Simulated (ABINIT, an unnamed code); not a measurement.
# RbCl (Fm-3m): G0W0 with ABINIT, start to end, part 2 of 2

How does a plane-wave GW calculation on RbCl (Fm-3m) run from the first input to the gap?

ABINIT 10.8.3; LDA and many-body steps on it, plane waves. Known limits of the many-body steps: not at the basis limit; no spin-orbit coupling.

So far. Step 2 (Ground state): The gap is direct, at Γ. Step 3 (Bands along the symmetry lines): The gap is 4.595 eV, as in the run before at this level.

The database entry behind the starting cell differs from later determinations by our own check (about 0.5 % short), so it need not match the best structure at ambient conditions.

## (4) Empty states on the mesh, 4×4×4 mesh, 113 bands

Level of this step: DFT, LDA, plane waves, norm-conserving pseudopotentials (ABINIT).

The sums over transitions need many empty states on a uniform mesh; this step solves for them.

run.abi reads:

```
acell 3*1.0 Angstrom
rprim 
  -0.000000000000 3.274000000000 3.274000000000
  3.274000000000 0.000000000000 3.274000000000
  3.274000000000 3.274000000000 -0.000000000000
ntypat 2
znucl 37 17
natom 2
typat 1 2
xred 
  0.000000000000 0.000000000000 0.000000000000
  0.500000000000 0.500000000000 0.500000000000
pp_dirpath "pseudos"
pseudos "Rb.upf, Cl.upf"
ecut 24
ngkpt 4 4 4
nshiftk 1
shiftk 0 0 0
kptopt 1
chksymbreak 0
irdden 1
istwfk *1
nband 113
prtvol 0
optdriver 6
gwr_task "HDIAGO"
paral_kgb 0
occopt 1
indata_prefix "in"
outdata_prefix "out"
tmpdata_prefix "tmp"
```

Command:

```bash
> OMP_NUM_THREADS=1 mpirun -n 4 abinit run.abi > log
```

Numbers of over 12 decimals in the logs are rounded to 6 here.

What it wrote:

```text
[banner, memory and clock lines left out]
.Version 10.8.3 of ABINIT. v10.8.2 released Aug 2026.

 Symmetries : space group Fm -3 m (#225); Bravais cF (face-center cubic)
[... echo of the input left out ...]
== DATASET  1 ==================================================================
-   mpi_nproc: 4, omp_nthreads: 1 (-1 if OMP is not activated)

--- !DatasetInfo
iteration_state: {dtset: 1, }
dimensions: {natom: 2, nkpt: 8, mband: 113, nsppol: 1, nspinor: 1, nspden: 1, mpw: 2698, }
cutoff_energies: {ecut:  24.0, pawecutdg:  -1.0, }
electrons: {nelect:   1.60000000E+01, charge:   0.00000000E+00, occopt:   1.00000000E+00, tsmear:   1.00000000E-02, }

.Using double precision arithmetic; gwpc =  8

- Reading GS density from: in_DEN

--- Pseudopotential description ------------------------------------------------
- Rb Generated using ONCVPSP code by D. R. Hamann
- 37.00000   9.00000  180309                  znucl, zion, pspdat
12 -1012 2 -1 2226                            pspcod,pspxc,lmax,lloc,mmax
     nproj     2     2     2
  pspatm : epsatm=   34.43095479
         --- l  ekb(1:nproj) -->
             0    9.016699   -0.508289
             1    3.217695   -0.387021
             2    1.152608   -1.054299
 pspatm: atomic psp has been read  and splines computed

- Cl Generated using ONCVPSP code by D. R. Hamann
- 17.00000   7.00000  180309                  znucl, zion, pspdat
12 -1012 2 -1 1016                            pspcod,pspxc,lmax,lloc,mmax
     nproj     2     2     2
  pspatm : epsatm=    8.88507506
         --- l  ekb(1:nproj) -->
             0    8.195043    0.715728
             1    3.854313    1.104197
             2   -2.920207   -0.831515
 pspatm: atomic psp has been read  and splines computed

   6.93056478E+02                                ecore*ucvol(ha*bohr**3)

 Total charge density [el/Bohr^3]
)     Maximum=    3.1774E-01  at reduced coord.    0.1000    0.8750    0.9750
)     Minimum=    7.0998E-04  at reduced coord.    0.2500    0.2500    0.2500
   Integrated=    1.6000E+01

 === KS gaps after direct diagonalization ===
 Direct band gap semiconductor
 Fundamental gap:     4.595 (eV)
   VBM:    -1.612 (eV) at k: [ 0.0000E+00,  0.0000E+00,  0.0000E+00]
   CBM:     2.983 (eV) at k: [ 0.0000E+00,  0.0000E+00,  0.0000E+00]
 Direct gap:         4.595 (eV) at k: [ 0.0000E+00,  0.0000E+00,  0.0000E+00]

== END DATASET(S) ==============================================================

 -outvars: echo values of variables after computation  --------
           etotal      0.0000000000E+00
            nband         113
             nkpt           8
          spgroup         225
 [... the other variables as echoed above ...]

 Calculation completed.
```

Hardware: 4 MPI ranks of Arm Neoverse N1, shared host.

This step gave:

* gap: 4.595 eV
* k of the valence top: 0, 0, 0
* k of the conduction bottom: 0, 0, 0
* least direct gap: 4.595 eV
* k points computed: 8
* lowest point of the top converged band, above the valence top: 66.1473 eV

On this mesh the gap is 4.595 eV.

## (5) Screening, 4×4×4 mesh, 105 bands, screening to 119.7 eV

The RPA dielectric matrix is built and inverted for each q.

This step: RPA screening on LDA, plane waves, norm-conserving pseudopotentials.

run.abi, as its differences from that of step 4:

```diff
@@ -20,10 +20,11 @@
 chksymbreak 0
-irdden 1
 istwfk *1
-nband 113
-prtvol 0
-optdriver 6
-gwr_task "HDIAGO"
-paral_kgb 0
 occopt 1
+irdwfk 1
+optdriver 3
+nband 105
+ecuteps 4.4
+inclvkb 2
+awtr 1
+symchi 1
 indata_prefix "in"
```

What it wrote:

```text
.Version 10.8.3 of ABINIT. v10.8.2 released Aug 2026.

 Symmetries : space group Fm -3 m (#225); Bravais cF (face-center cubic)
[... echo of the input left out ...]
== DATASET  1 ==================================================================
-   mpi_nproc: 4, omp_nthreads: 1 (-1 if OMP is not activated)

--- !DatasetInfo
iteration_state: {dtset: 1, }
dimensions: {natom: 2, nkpt: 8, mband: 105, nsppol: 1, nspinor: 1, nspden: 1, mpw: 2698, }
cutoff_energies: {ecut:  24.0, pawecutdg:  -1.0, }
electrons: {nelect:   1.60000000E+01, charge:   0.00000000E+00, occopt:   1.00000000E+00, tsmear:   1.00000000E-02, }

 SCREENING: Calculation of the susceptibility and dielectric matrices

 Based on a program developped by R.W. Godby, V. Olevano, G. Onida, and L. Reining.
 Incorporated in ABINIT by V. Olevano, G.-M. Rignanese, and M. Torrent.
.Using double precision arithmetic ; gwpc =  8

[... cell and pseudopotentials left out ...]
--------------------------------------------------------------------------------

 ==== K-mesh for the wavefunctions ====
 Number of points in the irreducible wedge :     8
[... list of points left out ...]
 Together with 48 symmetry operations and time-reversal symmetry
 yields    64 points in the full Brillouin Zone.

 ==== Q-mesh for the screening function ====
 Number of points in the irreducible wedge :     8
[... list of points left out ...]
 Together with 48 symmetry operations and time-reversal symmetry
 yields    64 points in the full Brillouin Zone.

 setmesh: FFT mesh size selected  =    27x   27x   27
          total number of points  =        19683

 vcoul_init : cutoff-mode = AUXILIARY_FUNCTION
 q-points for optical limit:   1
     1)      0.000010    0.000020    0.000030

- screening: taking advantage of time-reversal symmetry
- Maximum band index for partially occupied states nbvw = 8
- Remaining bands to be divided among processors   nbcw = 97
- Number of bands treated by each node ~24

 Number of electrons calculated from density =   16.0000; Expected =   16.0000
 average of density, n =  0.033780
 r_s =    1.9190
 omega_plasma =   17.7290 [eV]

 calculating chi0 at frequencies [eV] :
  1    0.000000E+00    0.000000E+00
  2    0.000000E+00    1.772900E+01

--------------------------------------------------------------------------------
  q-point number  1        q = ( 0.000000, 0.000000, 0.000000) [r.l.u.]
--------------------------------------------------------------------------------
[... chi0 elements left out ...]
 For q-point:  0.000010 0.000020 0.000030
  dielectric constant =   2.3113
  dielectric constant without local fields =   2.7358

  Average fulfillment of the sum rule on Im[epsilon] for q-point    1 :     77.68  [%]
[... wings left out ...]
  q-point number  2        q = ( 0.250000, 0.000000, 0.000000) [r.l.u.]
--------------------------------------------------------------------------------
[... chi0 elements left out ...]
  Average fulfillment of the sum rule on Im[epsilon] for q-point    2 :     85.94  [%]

 [... 6 further q-points ...]
```

This step gave:

- ε∞ with local fields, on this mesh, along the program's q direction: 2.311
- the same without local fields: 2.736
- plasma frequency: 17.73 eV
- plane waves in the screening matrix: 181

Local fields lower ε∞ by 16 %.

## (6) Self-energy, 4×4×4 mesh, 105 bands, screening to 119.7 eV

The self-energy is evaluated for the states that the input lists, and the levels follow from it, in one-shot runs by the linearised quasiparticle equation.

This step: G0W0 on LDA, plane waves, norm-conserving pseudopotentials.

run.abi, as its differences from that of step 5:

```diff
@@ -23,8 +23,15 @@
 irdwfk 1
-optdriver 3
+optdriver 4
 nband 105
+gwcalctyp 0
+ecutsigx 24
+symsigma 1
+nkptgw 1
+kptgw 
+  0.0000000000 0.0000000000 0.0000000000
+bdgw 
+  6 12
 ecuteps 4.4
-inclvkb 2
-awtr 1
-symchi 1
+irdscr 1
+ppmodel 1
 indata_prefix "in"
```

What it wrote:

```text
.Version 10.8.3 of ABINIT. v10.8.2 released Aug 2026.

 Symmetries : space group Fm -3 m (#225); Bravais cF (face-center cubic)
[... echo of the input left out ...]
== DATASET  1 ==================================================================
-   mpi_nproc: 4, omp_nthreads: 1 (-1 if OMP is not activated)

--- !DatasetInfo
iteration_state: {dtset: 1, }
dimensions: {natom: 2, nkpt: 8, mband: 105, nsppol: 1, nspinor: 1, nspden: 1, mpw: 2698, }
cutoff_energies: {ecut:  24.0, pawecutdg:  -1.0, }
electrons: {nelect:   1.60000000E+01, charge:   0.00000000E+00, occopt:   1.00000000E+00, tsmear:   1.00000000E-02, }

 SIGMA: Calculation of the GW corrections

 Based on a program developped by R.W. Godby, V. Olevano, G. Onida, and L. Reining.
 Incorporated in ABINIT by V. Olevano, G.-M. Rignanese, and M. Torrent.
.Using double precision arithmetic ; gwpc =  8

[... cell and pseudopotentials left out ...]
--------------------------------------------------------------------------------

 ==== K-mesh for the wavefunctions ====
 Number of points in the irreducible wedge :     8
[... list of points left out ...]
 Together with 48 symmetry operations and time-reversal symmetry
 yields    64 points in the full Brillouin Zone.

 ==== Q-mesh for screening function ====
 Number of points in the irreducible wedge :     8
[... list of points left out ...]
 Together with 48 symmetry operations and time-reversal symmetry
 yields    64 points in the full Brillouin Zone.

 vcoul_init : cutoff-mode = AUXILIARY_FUNCTION
 q-points for optical limit:   1
     1)      0.000010    0.000020    0.000030
 setmesh: FFT mesh size selected  =    40x   40x   40
          total number of points  =        64000

 Number of electrons calculated from density =   16.0000; Expected =   16.0000
 average of density, n =  0.033780
 r_s =    1.9190
 omega_plasma =   17.7290 [eV]

 === KS Band Gaps ===
  >>>> For spin  1
   Minimum direct gap =   4.5949 [eV], located at k-point      :   0.0000  0.0000  0.0000
   Fundamental gap    =   4.5949 [eV], Top of valence bands at :   0.0000  0.0000  0.0000
                                       Bottom of conduction at :   0.0000  0.0000  0.0000
 SIGMA fundamental parameters:
 PLASMON POLE MODEL  1
 number of plane-waves for SigmaX                 2685
 number of plane-waves for SigmaC and W            181
 number of plane-waves for wavefunctions          2685
 number of bands                                   105
 number of independent spin polarizations            1
 number of spinorial components                      1
 number of k-points in IBZ                           8
 number of q-points in IBZ                           8
 number of symmetry operations                      48
 number of k-points in BZ                           64
 number of q-points in BZ                           64
 number of frequencies for dSigma/dE                 9
 frequency step for dSigma/dE [eV]                0.25
 number of omega for Sigma on real axis              0
 max omega for Sigma on real axis  [eV]           0.00
 zcut for avoiding poles [eV]                     0.10

 EPSILON^-1 parameters (SCR file):
 dimension of the eps^-1 matrix on file            181
 dimension of the eps^-1 matrix used               181
 number of plane-waves for wavefunctions          2685
 number of bands                                   105
 number of q-points in IBZ                           8
 number of frequencies                               2
 number of real frequencies                          1
 number of imag frequencies                          1

 matrix elements of self-energy operator (all in [eV])

 Perturbative Calculation

--- !SelfEnergy_ee
iteration_state: {dtset: 1, }
kpoint     : [   0.000,    0.000,    0.000, ]
spin       : 1
KS_gap     :    4.595
QP_gap     :    7.680
Delta_QP_KS:    3.085
data: !SigmaeeData |
     Band     E0 <VxcDFT>   SigX SigC(E0)      Z dSigC/dE  Sig(E)    E-E0       E
        6  -1.612 -13.898 -18.466   2.191   0.802  -0.247 -15.805  -1.908  -3.520
        7  -1.612 -13.898 -18.466   2.191   0.802  -0.247 -15.805  -1.908  -3.520
        8  -1.612 -13.898 -18.466   2.191   0.802  -0.247 -15.805  -1.908  -3.520
        9   2.983  -7.316  -3.142  -2.820   0.870  -0.149  -6.139   1.177   4.160
       10   6.105  -8.154  -3.404  -2.872   0.867  -0.153  -6.525   1.629   7.735
       11   6.105  -8.154  -3.404  -2.872   0.867  -0.153  -6.525   1.629   7.735
       12   6.105  -8.154  -3.404  -2.872   0.867  -0.153  -6.525   1.629   7.735

== END DATASET(S) ==============================================================
================================================================================

 -outvars: echo values of variables after computation  --------
           etotal      0.0000000000E+00
            nband         105
             nkpt           8
          spgroup         225
 [... the other variables as echoed above ...]

 Calculation completed.
```

Numbers from this step:

```yaml
g0w0_gap_on_the_points_computed: 7.68 eV
starting_gap_on_the_mesh: 4.595 eV
k_of_the_valence_top: 0, 0, 0
k_of_the_conduction_bottom: 0, 0, 0
z_at_the_valence_top: 0.802
z_at_the_conduction_bottom: 0.87
least_direct_g0w0_gap_on_the_computed_points: 7.68 eV
```

The gap on the mesh goes from 4.59 eV to 7.68 eV, a correction of +3.09 eV.

Limits: finite bands, cutoff and mesh; no spin-orbit coupling. v1 is the top filled band, c1 the lowest empty one. Levels before and after the correction, in eV, zero at the valence-band top of each column:

```
           conduction bottom  valence top
Kohn-Sham               4.59         0.00
     G0W0               7.68         0.00
```

```
             level  energy (eV)
Kohn-Sham  Γ v3-v1        0.000
Kohn-Sham     Γ c1        4.595
Kohn-Sham  Γ c2-c4        7.718
     G0W0  Γ v3-v1        0.000
     G0W0     Γ c1        7.680
     G0W0  Γ c2-c4       11.255
```

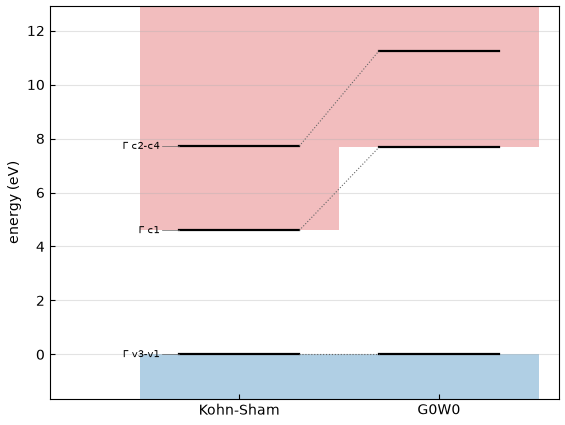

Levels before and after the correction. Shaded: valence and conduction bands.

## (8) Results

```yaml
lda_gap: 4.59 eV, direct
g0w0_gap_on_the_mesh: 7.68 eV
gw_settings: 4×4×4 mesh, 105 bands, screening to 119.7 eV, Godby-Needs plasmon pole
known_limits: not at the basis limit; no spin-orbit coupling
```

In words: G0W0 moves the gap on the mesh from 4.59 eV to 7.68 eV (+3.09 eV), with Z of 0.80 and 0.87 at the edges. Local fields lower the RPA ε∞ on this mesh from 2.74 to 2.31. Only 1 of the mesh's irreducible points was corrected, so a valley elsewhere could overtake. Bands and cutoff are finite, so the gap is not at the basis limit. The miss can reach some tenths of an eV and take either sign; the mesh is an error of its own. In the G0W0 run levels were corrected at 1 k point alone, so a gap called «on the mesh» is the least over those, and an edge elsewhere would be missed. The many-body steps are scalar-relativistic: spin-orbit coupling is not in them.

[Paths, hosts, dates, memory and timing lines, banners, echoed tables and standing remarks are left out of the program output.]

[Logs are printed without paths, hosts, clocks, repeated set-up lines and the standing remarks that a program may print on its own settings, such as how far it seeks lower states.]

[Runs of the session that timed out or met a known fault of the program may be left out.]

[Hosts, paths, dates, database ids (printed as entryN), source tags and the programs' standing remarks are cut or masked in the printed files.]

[G0W0 gaps are taken among the corrected bands and points alone; a level outside them can change the order at an edge.]

[Where the unnamed code stands beside ABINIT at settings called matched, ABINIT's density can come from a denser mesh and the files from another edition; pairs whose starting gaps differed by over 0.03 eV were left out, so agreement reads better than it is.]
